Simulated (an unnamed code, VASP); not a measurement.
# BiTeBr: VASP beside the unnamed code

Wanted: the spread between two codes on one cell, functional and k mesh.

Main program and level: unnamed code; plane waves, with VASP 6.6.1 beside it; band structure at r2SCAN, band structure at LDA, spin-orbit coupling and band structure at r2SCAN, spin-orbit coupling.

**1. The structure**

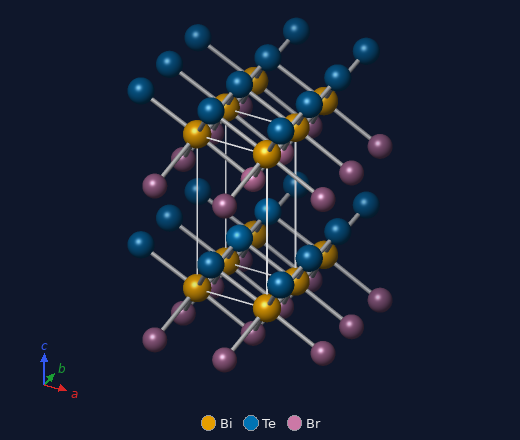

Start, viewed slightly off an axis; bismuth orange, tellurium blue, bromine pink. 1×2×1 cells are drawn. Some periodic images of atoms are drawn too.

Structure file:

```xyz
3
Lattice="4.3096 0.0000 0.0000 -2.1548 3.7322 0.0000 0.0000 0.0000 6.8078" Properties=species:S:1:pos:R:3 pbc="T T T"
Bi    0.0000    0.0000    0.0297
Te    0.0000    2.4882    1.7452
Br    2.1548    1.2441    5.0328
```

**2. VASP: band structure, r2SCAN**

The same path points are solved in both programs, so levels can be compared one by one.

Lines of VASP's logs that name or quote its potential files are left out.

Input file INCAR:

```
SYSTEM = BiTeBr
PREC = Accurate
ENCUT = 350
EDIFF = 1E-06
NELM = 100
ISMEAR = 0
SIGMA = 0.03
LREAL = .FALSE.
ALGO = Normal
METAGGA = R2SCAN
LASPH = .TRUE.
NBANDS = 27
LORBIT = 11
LWAVE = .FALSE.
LCHARG = .FALSE.
KPAR = 4
```

Input file POSCAR:

```
BiTeBr
1.0
    4.3096251506      0.0000000000      0.0000000000
   -2.1548125753      3.7322448612      0.0000000000
    0.0000000000      0.0000000000      6.8077732200
Bi Te Br
1 1 1
Direct
    0.0000000000      0.0000000000      0.0043667971
    0.3333333333      0.6666666667      0.2563603886
    0.6666666667      0.3333333333      0.7392728142
```

Input file KPOINTS:

```
Automatic mesh
0
Gamma
6 6 4
0 0 0
```

Input file KPOINTS_OPT:

```
Line mode
10
Line-mode
Reciprocal
  0.00000000   0.00000000   0.00000000 GAMMA
  0.50000000   0.00000000   0.00000000 M

  0.50000000   0.00000000   0.00000000 M
  0.33333333   0.33333333   0.00000000 K

  0.33333333   0.33333333   0.00000000 K
  0.00000000   0.00000000   0.00000000 GAMMA

  0.00000000   0.00000000   0.00000000 GAMMA
  0.00000000   0.00000000   0.50000000 A

  0.00000000   0.00000000   0.50000000 A
  0.50000000   0.00000000   0.50000000 L

  0.50000000   0.00000000   0.50000000 L
  0.33333333   0.33333333   0.50000000 H

  0.33333333   0.33333333   0.50000000 H
  0.00000000   0.00000000   0.50000000 A

  0.50000000   0.00000000   0.50000000 L
  0.50000000   0.00000000   0.00000000 M

  0.33333333   0.33333333   0.00000000 K
  0.33333333   0.33333333   0.50000000 H
```

The projector-augmented-wave data sets are Bi_d, Te and Br (PBE family, release 64).

Command:

```bash
$ mpirun -np 4 vasp_std
```

Numbers of over 12 decimals in the logs are rounded to 6 here.

What it wrote:

```text
[banner, memory and clock lines left out]
running    4 mpi-ranks, on    1 nodes
 distrk:  each k-point on    1 cores,    4 groups
 distr:  one band on    1 cores,    1 groups

 POSCAR found type information on POSCAR BiTeBr
 POSCAR found :  3 types and       3 ions
|                                                                             |
|               ----> ADVICE to this user running VASP <----                  |
|                                                                             |
|     You enforced a specific xc type in the INCAR file but a different       |
|     [... a line on the potential file left out ...]
|     I HOPE YOU KNOW WHAT YOU ARE DOING!                                     |
|                                                                             |

 LDA part: xc-table for (None), standard interpolation
 POSCAR, INCAR and KPOINTS ok, starting setup
 FFT: planning ... GRIDC
 FFT: planning ... GRID_SOFT
 FFT: planning ... GRID
 WAVECAR not read
 entering main loop
       N       E                     dE             d eps       ncg     rms          rms(c)
DAV:   1     0.110271218464E+03    0.11027E+03   -0.99490E+03  1312   0.729E+02
DAV:   2    -0.856699185683E+02   -0.19594E+03   -0.18598E+03  1452   0.228E+02
DAV:   3    -0.104471833799E+03   -0.18802E+02   -0.18647E+02  1583   0.816E+01
DAV:   4    -0.104970170885E+03   -0.49834E+00   -0.49797E+00  1538   0.156E+01
DAV:   5    -0.104991264981E+03   -0.21094E-01   -0.21092E-01  1916   0.287E+00    0.477E+00
DAV:   6    -0.988173590355E+02    0.61739E+01   -0.15595E+00  1570   0.125E+01    0.386E+00
DAV:   7    -0.988272777566E+02   -0.99187E-02   -0.38486E-01  1567   0.262E+00    0.159E+00
DAV:   8    -0.988380468987E+02   -0.10769E-01   -0.38494E-02  1524   0.117E+00    0.807E-01
DAV:   9    -0.988413890949E+02   -0.33422E-02   -0.73538E-03  1483   0.557E-01    0.136E-01
DAV:  10    -0.988416182063E+02   -0.22911E-03   -0.91557E-04  1625   0.152E-01    0.876E-02
DAV:  11    -0.988416721516E+02   -0.53945E-04   -0.21044E-04  1469   0.792E-02    0.314E-02
DAV:  12    -0.988416765157E+02   -0.43641E-05   -0.22072E-05  1969   0.260E-02    0.130E-02
DAV:  13    -0.988416788169E+02   -0.23012E-05   -0.26112E-06  1394   0.113E-02    0.539E-03
DAV:  14    -0.988416788103E+02    0.65511E-08   -0.14670E-06   875   0.102E-02
   1 F= -.98841679E+02 E0= -.98841679E+02  d E =-.238416E-15
 Start KPOINTS_OPT (optional k-point list driver)
k-point batch [1-24\90]
       N       E                     dE             ncg
DAV:   1    -0.856409905046E+03   -0.13477E+05     1312
DAV:   2    -0.551650437836E+04   -0.46601E+04     1500
DAV:   3    -0.598033552832E+04   -0.46383E+03     1574
DAV:   4    -0.599309795797E+04   -0.12762E+02     1586
DAV:   5    -0.599364728777E+04   -0.54933E+00     1950
DAV:   6    -0.599365887421E+04   -0.11586E-01     1641
DAV:   7    -0.599365905136E+04   -0.17714E-03     1971
DAV:   8    -0.599365905375E+04   -0.23993E-05     1273
DAV:   9    -0.599365905397E+04   -0.21802E-06     1136
[...]
k-point batch [73-90\90]
       N       E                     dE             ncg
DAV:   1     0.156548087372E+04   -0.13394E+05      980
DAV:   2    -0.193768489346E+04   -0.35032E+04     1139
DAV:   3    -0.227435572310E+04   -0.33667E+03     1208
DAV:   4    -0.228313378176E+04   -0.87781E+01     1181
DAV:   5    -0.228350852873E+04   -0.37475E+00     1479
DAV:   6    -0.228351435039E+04   -0.58217E-02     1242
DAV:   7    -0.228351444629E+04   -0.95905E-04     1511
DAV:   8    -0.228351444707E+04   -0.77790E-06      911
```

Hardware: 4 MPI ranks of Intel Xeon Platinum 8375C at 2.90GHz (Ice Lake), shared host.

From OUTCAR (step 2):

```text
ion  position               nearest neighbor table
   1  0.000  0.000  0.004-   2 3.02   2 3.02   2 3.02   3 3.07   3 3.07   3 3.07
   2  0.333  0.667  0.256-   1 3.02   1 3.02   1 3.02
   3  0.667  0.333  0.739-   1 3.07   1 3.07   1 3.07

  LATTYP: Found a hexagonal cell.
 ALAT       =     4.3096251506
 C/A-ratio  =     1.5796671363

 Subroutine GETGRP returns: Found  6 space group operations
 (whereof  6 operations were pure point group operations)

The static configuration has the point symmetry C_3v.

 Found     24 irreducible k-points:

   k-points           NKPTS =     24   k-points in BZ     NKDIM =     24   number of bands    NBANDS=     27

   dimension x,y,z NGX =    28 NGY =   28 NGZ =   42
   dimension x,y,z NGXF=    56 NGYF=   56 NGZF=   84

   ENCUT  =  350.0 eV  25.72 Ry    5.07 a.u.   6.57  6.57 10.38*2*pi/ulx,y,z

   NELECT =      28.0000    total number of electrons

 k-points in reciprocal lattice and weights: Automatic mesh
   0.00000000  0.00000000  0.00000000       0.007
   0.16666667 -0.00000000  0.00000000       0.042
   0.33333333 -0.00000000  0.00000000       0.042
   0.50000000  0.00000000  0.00000000       0.021
   0.16666667  0.16666667  0.00000000       0.042
   0.33333333  0.16666667  0.00000000       0.083
   0.33333333  0.33333333  0.00000000       0.014
   0.00000000  0.00000000  0.25000000       0.014
   0.16666667 -0.00000000  0.25000000       0.042
[...]
0.33333333  0.16666667  0.50000000       0.083
   0.33333333  0.33333333  0.50000000       0.014

 average (electrostatic) potential at core
       1-114.4443       2 -95.4918       3 -66.7270

 E-fermi :   2.9415

 k-point     1 :       0.0000    0.0000    0.0000
  band No.  band energies     occupation
    ...
     10       0.8369      2.00000
     11       0.8768      2.00000
     12       2.1830      2.00000
     13       2.2148      2.00000
     14       2.2148      2.00000
     15       4.6653      0.00000
     16       5.4935      0.00000
     17       5.4935      0.00000
     18       9.7937      0.00000
     19      10.7581      0.00000
    ...

 k-point     2 :       0.1667   -0.0000    0.0000
  band No.  band energies     occupation
    ...
     10       0.5605      2.00000
     11       0.5620      2.00000
     12       1.8860      2.00000
     13       2.0953      2.00000
     14       2.5909      2.00000
     15       4.9781      0.00000
     16       5.8198      0.00000
     17       5.8382      0.00000
     18       9.4508      0.00000
     19      10.5057      0.00000
    ...

 k-point     3 :       0.3333   -0.0000    0.0000
  band No.  band energies     occupation
    ...
     10      -0.1669      2.00000
     11       0.1030      2.00000
     12       1.4087      2.00000
     13       1.8954      2.00000
     14       2.3266      2.00000
     15       5.1452      0.00000
     16       6.1938      0.00000
     17       6.8582      0.00000
     18       8.5471      0.00000
     19      10.8596      0.00000
    ...

  Total        0.3746319      0.3746319      0.5426074      0.0000000     -0.0000000      0.0000000
  in kB        5.4815148      5.4815148      7.9392890      0.0000000     -0.0000000      0.0000000
  external PRESSURE =       6.3007729 kB  Pullay stress =       0.0000000 kB

  energy-cutoff  :      350.00
  volume of cell :      109.50
      direct lattice vectors                 reciprocal lattice vectors
     4.309625151  0.000000000  0.000000000     0.232038742  0.133967630  0.000000000
    -2.154812575  3.732244861  0.000000000     0.000000000  0.267935261  0.000000000
     0.000000000  0.000000000  6.807773220     0.000000000  0.000000000  0.146890910

 POSITION                                       TOTAL-FORCE (eV/Angst)
 -----------------------------------------------------------------------------------
      0.00000      0.00000      0.02973        -0.000000     -0.000000      0.061164
     -0.00000      2.48816      1.74524        -0.000000      0.000000      0.151121
      2.15481      1.24408      5.03280         0.000000      0.000000     -0.212285
 -----------------------------------------------------------------------------------
    total drift:                               -0.000000      0.000000     -0.000903

  FREE ENERGIE OF THE ION-ELECTRON SYSTEM (eV)
  ---------------------------------------------------
  free  energy   TOTEN  =       -98.8416788103 eV

  energy  without entropy=      -98.8416788103  energy(sigma->0) =      -98.84167881

 total charge
# of ion       s       p       d       tot
------------------------------------------
    1        1.596   1.049   9.945  12.590
    2        1.398   1.979   0.022   3.399
    3        1.614   3.251   0.012   4.877
--------------------------------------------------
tot          4.608   6.278   9.979  20.866

[... 3 further parts left out ...]
```

The run ends at a pressure of 0.63 GPa, with forces up to 0.21 eV/Å.

**3. The unnamed code: band structure, r2SCAN**

The unnamed code runs on its default PAW (the set named soft_2) files.

The same cell, functional, mesh and smearing now go to the unnamed code, which takes its cutoff from its data sets.

Input file input.yaml:

```yaml
crystal:
  lattice:
    - [4.3096251506, 0.0, 0.0]
    - [-2.1548125753, 3.7322448612, 0.0]
    - [0.0, 0.0, 6.80777322]
  atoms:
    - { symbol: Bi, position: [0.0, 0.0, 0.0043667971] }
    - { symbol: Te, position: [0.3333333333, 0.6666666667, 0.2563603886] }
    - { symbol: Br, position: [0.6666666667, 0.3333333333, 0.7392728142] }
hamiltonian:
  xc: r2scan
  pseudopotentials: { kind: paw }
kpoints:
  mp_grid: { grid: [6, 6, 4] }
  band_path:
    path:
      - [0.0, 0.0, 0.0]
      - [0.16667, 0.0, 0.0]
      - [0.33333, 0.0, 0.0]
      - [0.5, 0.0, 0.0]
      - [0.46296, 0.07407, 0.0]
      - [0.40741, 0.18519, 0.0]
      - [0.35185, 0.2963, 0.0]
      - [0.2963, 0.2963, 0.0]
      - [0.18519, 0.18519, 0.0]
      - [0.07407, 0.07407, 0.0]
      - [0.0, 0.0, 0.0]
      - [0.0, 0.0, 0.16667]
      - [0.0, 0.0, 0.33333]
      - [0.0, 0.0, 0.5]
      - [0.11111, 0.0, 0.5]
      - [0.33333, 0.0, 0.5]
      - [0.5, 0.0, 0.5]
      - [0.46296, 0.07407, 0.5]
      - [0.40741, 0.18519, 0.5]
      - [0.35185, 0.2963, 0.5]
      - [0.2963, 0.2963, 0.5]
      - [0.18519, 0.18519, 0.5]
      - [0.07407, 0.07407, 0.5]
      - [0.03704, 0.03704, 0.5]
      - [0.5, 0.0, 0.5]
      - [0.5, 0.0, 0.33333]
      - [0.5, 0.0, 0.16667]
      - [0.5, 0.0, 0.0]
      - [0.33333, 0.33333, 0.11111]
      - [0.33333, 0.33333, 0.27778]
      - [0.33333, 0.33333, 0.5]
    npoints: 1
scf:
  occupations: { method: gaussian, width: 0.03 }
  n_extra_bands: 7
output:
  forces: true
  stress: true
  eigenvalues: true
  write_density: true
  write_potential: true
  elf: true
  volumetric_format: npy
```

Command:

```bash
$ dft run input.yaml --threads 2 --pin off --max-ram 4608MiB --backend cpu --events-out ev --progress --plain --runs-dir out
```

What it wrote:

```text
scf.n_extra_bands = 7 over 19 filled bands (N_el = 38.0): the run solves 26 bands
Engine: dft, aarch64-unknown-linux-gnu
Pseudopotentials: kind: paw
Pseudopotential: Bi, paw, valence charge 15, recommended cutoff 500 eV (meta_gga), Bi.paw
Pseudopotential: Te, paw, valence charge 16, recommended cutoff 500 eV (meta_gga), Te.paw
Pseudopotential: Br, paw, valence charge 7, recommended cutoff 500 eV (meta_gga), Br.paw
Functional definition: r2SCAN
  parameter k0 = 0.174
  parameter k1 = 0.065
  parameter a1 = 4.9479
  exchange = r2scan_x(k0 = k0, k1 = k1, a1 = a1)
  correlation = r2scan_c
Crystal: 3 atoms, lattice volume = 109.500 Å³
Basis set: ecut = 500 eV, 2791 PW (Γ), exchange–correlation on 128×128×200 points (64 copies of the dense FFT grid, shifted against one another)
Bands: 26, of which v1, the nominal top of the filled ones, is band 19 counted from 1 (18 counted from 0)
Symmetry: 6 space group operations
Space group: P3m1 (ITA 156), of the structure as read, at distance tolerance 4.8e-5 Å
k-points: 24 of 144 (time reversal used)
Non-local potential: Bi, projectors of the file, l = 0: 2, l = 1: 2, l = 2: 2, l = 3: 2
Non-local potential: Te, projectors of the file, l = 0: 2, l = 1: 2, l = 2: 2, l = 3: 2
Non-local potential: Br, projectors of the file, l = 0: 2, l = 1: 2, l = 2: 2
PAW form: soft (Blöchl's): semilocal exchange-correlation on the pseudo side does not see the compensation charge
PAW frozen core: Bi, regenerated for the run's functional (the file was generated under x = pbe(κ = 0.804, μ = 0.219515), c = pbe(β = 0.066725))
PAW frozen core: Te, regenerated for the run's functional (the file was generated under x = pbe(κ = 0.804, μ = 0.219515), c = pbe(β = 0.066725))
PAW frozen core: Br, regenerated for the run's functional (the file was generated under x = pbe(κ = 0.804, μ = 0.219515), c = pbe(β = 0.066725))
PAW one-centre angular grid: Bi, 590 points (default); XC on 160 Gauss nodes
PAW one-centre angular grid: Te, 590 points (default); XC on 160 Gauss nodes
PAW one-centre angular grid: Br, 302 points (default); XC on 160 Gauss nodes
Initial density: superposition of atomic densities (neutral atoms: chi_scale 0, normalization atom), corrected by the library's trained network
Initial wavefunctions: pseudopotential atomic-orbital guess
Functional: x = r2scan, c = r2scan; τ floored in thin density (d = 2e-4 eV/Å³)
SCF iter   1: F=—  HF=-22200.404702 eV  |F-HF|=—  |Δ(HF+E_count)|=         —  Δρ=3.68e-3  dr2=3.40e-2  dr2_τ=6.18e-3  ethr=1.77e-3  ⟨swp⟩=9.0  Hψ=3746  notcnv=0  defer=2
preconditioner: auto → Resta (q_TF=auto, 2.287 Å⁻¹)  ε∞=2.8  [insulator: Δε(μ)=1.605 eV  Ē_g=11.328 eV  σ=0.030 eV  W_gap=1.00  n_scr=22 (ndim 8)  ℏωp=15.1 eV  f_vac=0.083  D(μ)=0.00/eV (n_scr^D=0)  ε∞_Penn≈2.8]
SCF iter   2: F=—  HF=-22200.410067 eV  |F-HF|=—  |Δ(HF+E_count)|=   5.36e-3  Δρ=1.72e-3  dr2=3.95e-3  dr2_τ=1.99e-4  ethr=8.96e-5  ⟨swp⟩=2.8  Hψ=1065  notcnv=0  defer=65
SCF iter   3: F=—  HF=-22200.410614 eV  |F-HF|=—  |Δ(HF+E_count)|=   5.47e-4  Δρ=5.83e-4  dr2=2.93e-4  dr2_τ=1.26e-5  ethr=1.04e-5  ⟨swp⟩=2.9  Hψ=1097  notcnv=0  defer=65
SCF iter   4: F=—  HF=-22200.410750 eV  |F-HF|=—  |Δ(HF+E_count)|=   1.36e-4  Δρ=1.20e-4  dr2=2.46e-5  dr2_τ=4.36e-7  ethr=7.71e-7  ⟨swp⟩=2.0  Hψ=752  notcnv=0  defer=65
SCF iter   5: F=—  HF=-22200.410752 eV  |F-HF|=—  |Δ(HF+E_count)|=   2.45e-6  Δρ=4.68e-5  dr2=6.00e-6  dr2_τ=1.13e-7  ethr=6.47e-8  ⟨swp⟩=2.0  Hψ=1014  notcnv=0  defer=65
SCF iter   6: F=—  HF=-22200.410753 eV  |F-HF|=—  |Δ(HF+E_count)|=   4.96e-7  Δρ=1.51e-5  dr2=2.20e-7  dr2_τ=9.84e-9  ethr=1.58e-8  ⟨swp⟩=2.0  Hψ=733  notcnv=0  defer=65
SCF iter   7: F=-22200.410753 eV  HF=-22200.410753 eV  |F-HF|=7.06e-9  |Δ(HF+E_count)|=   2.73e-7  Δρ=2.94e-6  dr2=1.51e-8  dr2_τ=3.65e-10  ethr=2.63e-10  ⟨swp⟩=16.3  Hψ=5536  notcnv=0
SCF 1 converged in 7 iterations: F = -22200.410753 eV  dr2 = 1.51e-8
  greatest PAW one-centre occupation: 0.997 electrons in one spin orbital (limit 2), on the Te atom at site 1 (counted from 0), in its partial waves of l = 2
NSCF: frozen V_eff on 31 k-points
SCF converged after 7 iterations
Free energy (F): -22200.410753 eV
Harris-Foulkes:  -22200.410753 eV  (|F-HF|=7.06e-9)
Internal energy: -22200.410753 eV  (E = F + TS)
E sigma→0 (E₀):  -22200.410753 eV
Fermi energy:    6.134017 eV
--- Per-component energies (eV) ---
  E_band       = -491.074549
  E_kinetic    = 613.554396
  E_local      = -3836.512758  (includes V_loc(G=0)·N_el)
  E_nonlocal   = 322.680548
  E_hartree    = 1732.853275
  E_xc         = -506.899550
  E_vxc        = -382.600742  (∫ρ·V_xc dr)
  E_paw        = -17644.722902  (= ΣΔE_a)
  E_vpaw       = -697.275909  (= ΣTr[D̂ρ^β])
  E_aug_tail   = -0.000315  (compensation charges beyond the density's cutoff)
  E_vtau       = 23.372118  (kinetic-family band-sum trace: ∫τ·v_τ [+ j·A + Jᵃ·Aᵃ] dr)
  E_ewald      = -2882.365656
  E_core_change = 1.002209  (= ΣΔE_core)
  E_smearing   = -0.000000  (= −TS)
  E_closure    = 0.000000  (closes the sum)
  Σ components = -22200.410753   (vs F -22200.410753, Δ=0.00e0)
--- Forces (eV/Å), atoms counted from 1 ---
  atom   1  Bi     0.00000000    -0.00000000     0.08052776
  atom   2  Te     0.00000000    -0.00000000     0.13101890
  atom   3  Br     0.00000000     0.00000000    -0.21149479
  max |Σ_I F_I| component: 5.19e-5 eV/Å
--- Stress (GPa, compression-positive) ---
        0.710669       0.000000       0.000000
        0.000000       0.710669      -0.000000
        0.000000      -0.000000       0.941766
  P = ⅓ Tr σ = 0.7877 GPa (7.877 kbar)
--- Band table (eV; the first three rows and the last of 24) ---
  k-point 0: bands = [... 15 lower, 3.4305, 4.7249, 4.7683, 4.7683, 7.2298, 8.0448, 8.0448, 12.3440, ... 3 higher]
  k-point 1: bands = [... 15 lower, 3.3753, 4.8049, 4.8049, 5.0533, 7.0912, 7.9618, 7.9618, 12.4072, ... 3 higher]
  k-point 2: bands = [... 15 lower, 3.3674, 4.8423, 4.8423, 5.3364, 6.9316, 7.8798, 7.8798, 12.2684, ... 3 higher]
  k-point 23: bands = [... 15 lower, 1.8152, 4.0503, 4.5033, 4.9308, 8.1098, 9.0331, 9.3271, 12.9699, ... 3 higher]
```

The job ended after 26 s (2 threads of Arm Neoverse N1, shared host; peak memory 0.56 GiB).

**4. Side by side**

Known differences besides the PAW data sets themselves: VASP keeps PBE cores, the unnamed code makes them for the functional; the data sets hold 38 valence electrons in the unnamed code (default PAW (the set named soft_2) files) and 28 in VASP; the cutoff is 500 eV in the unnamed code and 350 eV in VASP. Total energies have different zeros and are not compared.

Both answers:

```tsv
quantity	unnamed code	VASP	difference
pressure (GPa)	0.79	0.63	+0.16
gap over the path points (eV)	1.540	1.527	+0.014
```

Forces (eV/Å; atoms numbered as in POSCAR):

```tsv
atom	unnamed code x, y, z	VASP x, y, z
Bi1	0.000, 0.000, 0.081	0.000, 0.000, 0.061
Te2	0.000, 0.000, 0.131	0.000, 0.000, 0.151
Br3	0.000, 0.000, -0.211	0.000, 0.000, -0.212
```

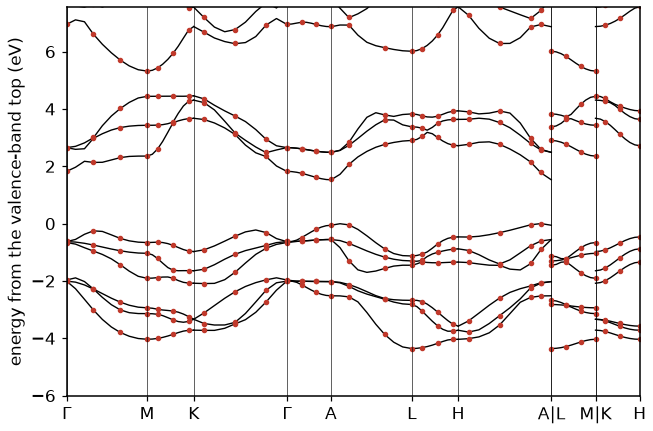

Bands from VASP (lines) and levels from the unnamed code (dots). Dots without a line are higher empty bands that the VASP plot leaves out.

Levels at points of the path, from each program's valence-band top (eV; 4 filled, then empty):

```tsv
k (reciprocal lattice)	unnamed code	VASP
0.000 0.000 0.000	-1.96 -0.67 -0.62 -0.62 1.84 2.65 2.65	-1.97 -0.66 -0.63 -0.63 1.82 2.65 2.65
0.167 0.000 0.000	-2.28 -0.96 -0.74 -0.26 2.14 2.98 3.01	-2.28 -0.96 -0.75 -0.25 2.13 2.98 2.99
0.333 0.000 0.000	-2.74 -1.44 -0.94 -0.52 2.31 3.35 4.02	-2.74 -1.44 -0.95 -0.52 2.30 3.35 4.01
0.500 0.000 0.000	-2.94 -1.91 -1.03 -0.66 2.37 3.43 4.44	-2.94 -1.91 -1.04 -0.66 2.35 3.43 4.44
0.463 0.074 0.000	-2.99 -1.89 -1.21 -0.65 2.61 3.44 4.45	-2.99 -1.89 -1.22 -0.65 2.60 3.44 4.44
0.407 0.185 0.000	-3.05 -1.91 -1.63 -0.76 3.52 3.54 4.45	-3.05 -1.91 -1.62 -0.76 3.52 3.54 4.44
0.352 0.296 0.000	-3.24 -2.08 -1.65 -0.95 3.67 4.27 4.46	-3.24 -2.08 -1.64 -0.96 3.66 4.26 4.45
0.296 0.296 0.000	-3.12 -2.09 -1.60 -0.91 3.63 4.22 4.36	-3.12 -2.09 -1.59 -0.92 3.63 4.22 4.35
0.185 0.185 0.000	-2.38 -1.69 -1.07 -0.44 3.11 3.17 3.76	-2.38 -1.70 -1.07 -0.44 3.11 3.16 3.75
0.074 0.074 0.000	-1.96 -0.86 -0.76 -0.32 2.35 2.48 2.94	-1.96 -0.86 -0.76 -0.31 2.34 2.48 2.94
```

The forces differ by 9.3 meV/Å r.m.s., which is 10.4 % of the r.m.s. force of 0.09 eV/Å (both taken over all components). Among the levels compared (up to four filled and three empty ones at each point), filled levels agree within 9 meV and empty ones within 18 meV.

**5. What moves the difference**

An all-electron run, which needs no data sets, serves as referee.

```tsv
run	difference in gap over the path points (eV)
as above	0.014
The unnamed code's all-electron LAPW method	0.016
```

The further unnamed-code run took 77 s on 2 threads of Arm Neoverse N1, shared host.

(Continued in part 2 of 3.)

[Lines on the potential files, build, host, timing and source positions are cut from VASP's logs without a mark.]

[Logs are printed without paths, hosts, clocks, repeated set-up lines and the standing remarks that a program may print on its own settings, such as how far it seeks lower states.]

[Hosts, paths, dates, database ids (printed as entryN), source tags and the programs' standing remarks are cut or masked in the printed files.]
